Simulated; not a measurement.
**PH2+ (triplet): correlated methods under varied settings at scale of all distances = 1.527**

Aim: run PH2+ (triplet) at one geometry under a spread of methods and options, and see what each costs and gives.

Computed with an electronic-structure code, Gaussian basis. Level: the settings change from run to run.

10 further runs of the same task are left out: 5 that didn't finish, 5 set aside as unsound or not needed.

**1. The system**

The geometry derives from a PBE0/def2-TZVP stationary point (not a proven minimum). All distances are scaled together.

3 atoms, charge 1, spin multiplicity 3.

Atoms are counted from 1 here; the program's logs count them from 0.

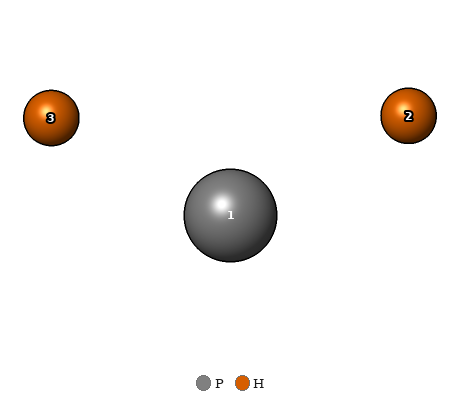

The structure; phosphorus grey, hydrogen orange; atoms are numbered from 1 in the order of the file.

**2. MRCISD+Q(relaxed)(4,4)/cc-pVDZ**

Input file in.yaml:

```yaml
crystal:
  periodic: [false, false, false]
  atoms:
    - {symbol: P, position_ang: [0.000000, -0.063848, 0.000000]}
    - {symbol: H, position_ang: [0.000000, 0.981024, -1.893049]}
    - {symbol: H, position_ang: [0.000000, 0.981024, 1.893049]}
basis:
  gaussian: {orbitals: cc-pVDZ, fitting: {mean_field: def2-universal-jkfit}}
total_charge: 1
magnetization: {spin_polarized: false, initial_magnetization: 2}
correlation: {method: fic_mrcisd_q_relaxed, electrons: outside_noble_gas, active_space: {window: {electrons: 4, orbitals: 4}}}
```

Command:

```sh
dft run in.yaml --threads 1 --pin off --events-out ev --progress --plain --max-ram 2393MiB
```

The log of the run, shortened:

```text
Functional definition: HF
  name "HF"
  cite "Fock, Z. Phys. 61, 126 (1930) doi:10.1007/BF01340294"
  parent pbe
[...]
164 factors; integrals over basis functions are off by at most 5.9e-1 eV
[...]
mean field -9288.57225470 eV, -341.3487343397 hartree, gradient 1.9e-6 eV, S^2 2.000000; 2 other end points of the search recorded, 0 dependent functions left out
reference -9288.57225470 eV, -341.3487343397 hartree; 9, 7 occupied and 19, 21 virtual orbitals, 164 factors
state -9289.81081071 eV, -341.3942504338 hartree
contracted CI cycle   1: correlation 0.00000000 eV, 0.0000000000 hartree, residual 9.77e0 eV
contracted CI cycle   2: correlation -2.25260080 eV, -0.0827815526 hartree, residual 1.94e0 eV
contracted CI cycle   3: correlation -2.37977140 eV, -0.0874549860 hartree, residual 1.05e0 eV
contracted CI cycle   4: correlation -2.43314578 eV, -0.0894164584 hartree, residual 7.80e-1 eV
contracted CI cycle   5: correlation -2.46392278 eV, -0.0905474919 hartree, residual 6.09e-1 eV
contracted CI cycle   6: correlation -2.47774432 eV, -0.0910554243 hartree, residual 3.45e-1 eV
contracted CI cycle   7: correlation -2.48141653 eV, -0.0911903755 hartree, residual 1.57e-1 eV
contracted CI cycle   8: correlation -2.48218961 eV, -0.0912187858 hartree, residual 7.15e-2 eV
contracted CI cycle   9: correlation -2.48239037 eV, -0.0912261636 hartree, residual 4.92e-2 eV
contracted CI cycle  10: correlation -2.48249381 eV, -0.0912299648 hartree, residual 3.21e-2 eV
contracted CI cycle  11: correlation -2.48252994 eV, -0.0912312927 hartree, residual 1.50e-2 eV
contracted CI cycle  12: correlation -2.48253728 eV, -0.0912315623 hartree, residual 6.74e-3 eV
contracted CI cycle  13: correlation -2.48253873 eV, -0.0912316156 hartree, residual 3.39e-3 eV
contracted CI cycle  14: correlation -2.48253907 eV, -0.0912316283 hartree, residual 1.44e-3 eV
contracted CI cycle  15: correlation -2.48253914 eV, -0.0912316307 hartree, residual 6.48e-4 eV
contracted CI cycle  16: correlation -2.48253915 eV, -0.0912316311 hartree, residual 3.04e-4 eV
state -9289.81081071 eV, -341.3942504338 hartree; corrected -9292.58615647 eV, -341.4962425091 hartree
Total energy: -9292.58615647 eV, -341.4962425091 hartree
```

It took 0.63 s on 1 thread of Arm Neoverse V1, shared host.

From the report: 18 determinants; active occupations 1.80, 1.00, 1.00, 0.21.

**3. CISD/def2-SVPD**

Input file in.yaml:

```yaml
crystal:
  periodic: [false, false, false]
  atoms:
    - {symbol: P, position_ang: [0.000000, -0.063848, 0.000000]}
    - {symbol: H, position_ang: [0.000000, 0.981024, -1.893049]}
    - {symbol: H, position_ang: [0.000000, 0.981024, 1.893049]}
basis:
  gaussian: {orbitals: def2-SVPD}
total_charge: 1
magnetization: {spin_polarized: false, initial_magnetization: 2}
correlation: {active_space: {ras: {orbitals: [2, 2, 31], electrons: 6, max_holes: 2, max_particles: 2}, fixed_orbitals: true}}
```

The command is unchanged.

The log of the run:

```text
Functional definition: HF
  name "HF"
  cite "Fock, Z. Phys. 61, 126 (1930) doi:10.1007/BF01340294"
  parent pbe
  exchange = exact_x
  correlation = 0
373 factors; integrals over basis functions are off by at most 7.8e-4 eV
mean field evaluation 1: about -9285.2328 eV, gradient 6.8e0 eV
mean field evaluation 2: about -9285.2330 eV, gradient 6.8e0 eV
mean field evaluation 4: about -9285.6400 eV, gradient 9.3e-1 eV
mean field evaluation 8: about -9285.6564 eV, gradient 4.6e-3 eV
mean field evaluation 16: about -9285.6346 eV, gradient 8.7e-3 eV
mean field -9285.65635891 eV, -341.2415771460 hartree, gradient 1.9e-6 eV, S^2 2.000000; 2 other end points of the search recorded, 0 dependent functions left out
reference -9285.65635891 eV, -341.2415771460 hartree; 9, 7 occupied and 31, 33 virtual orbitals, 373 factors
state -9289.43037557 eV, -341.3802697002 hartree
Total energy: -9289.43037557 eV, -341.3802697002 hartree
```

Run time: 0.9 s. Hardware: 1 thread of Arm Neoverse V1, shared host.

From the report: 9,808 determinants.

**4. CCSDT on ROHF/6-31G**

Input file in.yaml:

```yaml
crystal:
  periodic: [false, false, false]
  atoms:
    - {symbol: P, position_ang: [0.000000, -0.063848, 0.000000]}
    - {symbol: H, position_ang: [0.000000, 0.981024, -1.893049]}
    - {symbol: H, position_ang: [0.000000, 0.981024, 1.893049]}
basis:
  gaussian: {orbitals: 6-31G, point_charges: [{charge: 0.50, position_ang: [3.348, 0.163, 0.780]}]}
total_charge: 1
magnetization: {spin_polarized: false, initial_magnetization: 2}
correlation: {method: ccsdt, electrons: outside_noble_gas}
scf: {lower_state_search: full}
```

Same command.

The log of the run, shortened:

```text
Functional definition: HF
  name "HF"
  cite "Fock, Z. Phys. 61, 126 (1930) doi:10.1007/BF01340294"
  parent pbe
[...]
334 factors; integrals over basis functions are off by at most 9.7e-8 eV
[...]
mean field -9285.68525743 eV, -341.2426391470 hartree, gradient 2.5e-6 eV, S^2 2.000000; 13 other end points of the search recorded, 0 dependent functions left out
[...]
determinant -9285.68525743 eV, -341.2426391470 hartree, with singles and doubles -9288.16166511 eV, -341.3336454505 hartree
determinant -9285.63096260 eV, -341.2406438487 hartree, with singles and doubles -9288.13156102 eV, -341.3325391459 hartree
determinant -9285.62270818 eV, -341.2403405045 hartree, with singles and doubles -9288.13712892 eV, -341.3327437624 hartree
determinant -9285.60583721 eV, -341.2397205077 hartree, with singles and doubles -9288.15871515 eV, -341.3335370418 hartree
[...]
determinant -9285.60231288 eV, -341.2395909911 hartree, with singles and doubles -9288.16842721 eV, -341.3338939534 hartree
[...]
determinant -9285.22211178 eV, -341.2256188581 hartree, with singles and doubles -9288.14285497 eV, -341.3329541907 hartree
determinant -9285.22211178 eV, -341.2256188581 hartree, with singles and doubles -9288.16040687 eV, -341.3335992114 hartree
unrestricted determinant -9286.57490718 eV, -341.2753331722 hartree, S^2 2.6829
5 core orbitals not correlated: weight in the atoms' cores, before any rotation towards them, 1.000 or more for the frozen orbitals, at most 0.000 for the correlated occupied ones
reference -9285.68525743 eV, -341.2426391470 hartree; 4, 2 occupied and 8, 10 virtual orbitals, 334 factors
second order -1.55497810 eV of doubles, -0.02276711 eV of singles
cycle   1  -2.01842142 eV  change   -4.4e-1 eV  update   1.0e-1
[...]
cycle  22  -2.62471321 eV  change    3.6e-7 eV  update   3.8e-7
Total energy: -9288.30997064 eV, -341.3390955785 hartree
```

Run time: 1.6 s. Hardware: 1 thread of Arm Neoverse V1, shared host.

From the report: correlation -2.6247 eV; T1 0.035; largest double amplitude 0.25.

**5. CISDT/def2-mTZVP**

Input file in.yaml:

```yaml
crystal:
  periodic: [false, false, false]
  atoms:
    - {symbol: P, position_ang: [0.000000, -0.063848, 0.000000]}
    - {symbol: H, position_ang: [0.000000, 0.981024, -1.893049]}
    - {symbol: H, position_ang: [0.000000, 0.981024, 1.893049]}
basis:
  gaussian: {orbitals: def2-mTZVP}
total_charge: 1
magnetization: {spin_polarized: false, initial_magnetization: 2}
correlation: {active_space: {ras: {orbitals: [2, 2, 19], electrons: 6, max_holes: 3, max_particles: 3}, fixed_orbitals: true}}
accuracy: high
scf: {lower_state_search: light}
```

Same command.

The log of the run:

```text
Functional definition: HF
  name "HF"
  cite "Fock, Z. Phys. 61, 126 (1930) doi:10.1007/BF01340294"
  parent pbe
  exchange = exact_x
  correlation = 0
461 factors; integrals over basis functions are off by at most 3.2e-9 eV
mean field evaluation 1: about -9287.8793 eV, gradient 7.7e0 eV
mean field evaluation 2: about -9287.8808 eV, gradient 7.7e0 eV
mean field evaluation 4: about -9288.3385 eV, gradient 8.7e-1 eV
mean field evaluation 8: about -9288.3511 eV, gradient 7.9e-3 eV
mean field evaluation 16: about -9288.3663 eV, gradient 3.8e-2 eV
mean field evaluation 32: about -9287.4963 eV, gradient 5.7e0 eV
mean field -9288.36606470 eV, -341.3411569972 hartree, gradient 1.8e-8 eV, S^2 2.000000; 9 other end points of the search recorded, 0 dependent functions left out
reference -9288.36606470 eV, -341.3411569972 hartree; 9, 7 occupied and 19, 21 virtual orbitals, 461 factors
state -9292.27829806 eV, -341.4849289213 hartree
Total energy: -9292.27829806 eV, -341.4849289213 hartree
```

Wall time 1.2 s (1 thread of Arm Neoverse V1, shared host).

From the report: 85,376 determinants.

**6. MRCISD+Q(relaxed)(2,8)/6-31G***

Input file in.yaml:

```yaml
crystal:
  periodic: [false, false, false]
  atoms:
    - {symbol: P, position_ang: [0.000000, -0.063848, 0.000000]}
    - {symbol: H, position_ang: [0.000000, 0.981024, -1.893049]}
    - {symbol: H, position_ang: [0.000000, 0.981024, 1.893049]}
basis:
  gaussian: {orbitals: "6-31G*"}
total_charge: 1
magnetization: {spin_polarized: false, initial_magnetization: 2}
correlation: {method: fic_mrcisd_q_relaxed, electrons: outside_noble_gas, active_space: {window: {electrons: 2, orbitals: 8}}}
```

The command is unchanged.

The log of the run, shortened:

```text
Functional definition: HF
  name "HF"
  cite "Fock, Z. Phys. 61, 126 (1930) doi:10.1007/BF01340294"
  parent pbe
[...]
229 factors; integrals over basis functions are off by at most 2.5e-4 eV
[...]
mean field -9287.77826193 eV, -341.3195556435 hartree, gradient 5.7e-6 eV, S^2 2.000000; 2 other end points of the search recorded, 0 dependent functions left out
reference -9287.77826193 eV, -341.3195556435 hartree; 9, 7 occupied and 14, 16 virtual orbitals, 229 factors
state -9287.91165533 eV, -341.3244577606 hartree
contracted CI cycle   1: correlation -0.00000000 eV, -0.0000000000 hartree, residual 1.07e1 eV
contracted CI cycle   2: correlation -2.75504080 eV, -0.1012458818 hartree, residual 3.67e0 eV
contracted CI cycle   3: correlation -3.20867233 eV, -0.1179165331 hartree, residual 1.86e0 eV
contracted CI cycle   4: correlation -3.30706357 eV, -0.1215323447 hartree, residual 8.14e-1 eV
[...]
contracted CI cycle   7: correlation -3.32719203 eV, -0.1222720517 hartree, residual 8.42e-2 eV
contracted CI cycle   8: correlation -3.32749382 eV, -0.1222831426 hartree, residual 5.51e-2 eV
contracted CI cycle   9: correlation -3.32761215 eV, -0.1222874909 hartree, residual 3.22e-2 eV
contracted CI cycle  10: correlation -3.32765299 eV, -0.1222889919 hartree, residual 1.98e-2 eV
contracted CI cycle  11: correlation -3.32766742 eV, -0.1222895220 hartree, residual 1.06e-2 eV
contracted CI cycle  12: correlation -3.32767049 eV, -0.1222896349 hartree, residual 4.07e-3 eV
contracted CI cycle  13: correlation -3.32767094 eV, -0.1222896514 hartree, residual 1.71e-3 eV
contracted CI cycle  14: correlation -3.32767103 eV, -0.1222896546 hartree, residual 8.04e-4 eV
contracted CI cycle  15: correlation -3.32767104 eV, -0.1222896553 hartree, residual 3.61e-4 eV
state -9287.91165533 eV, -341.3244577606 hartree; corrected -9291.76712262 eV, -341.4661435703 hartree
Total energy: -9291.76712262 eV, -341.4661435703 hartree
```

Wall time 2.3 s (1 thread of Arm Neoverse V1, shared host).

From the report: 20 determinants; active occupations 1.00, 1.00, 0.00, 0.00, 0.00, 0.00, 0.00, 0.00.

(Continued in part 2 of 2.)
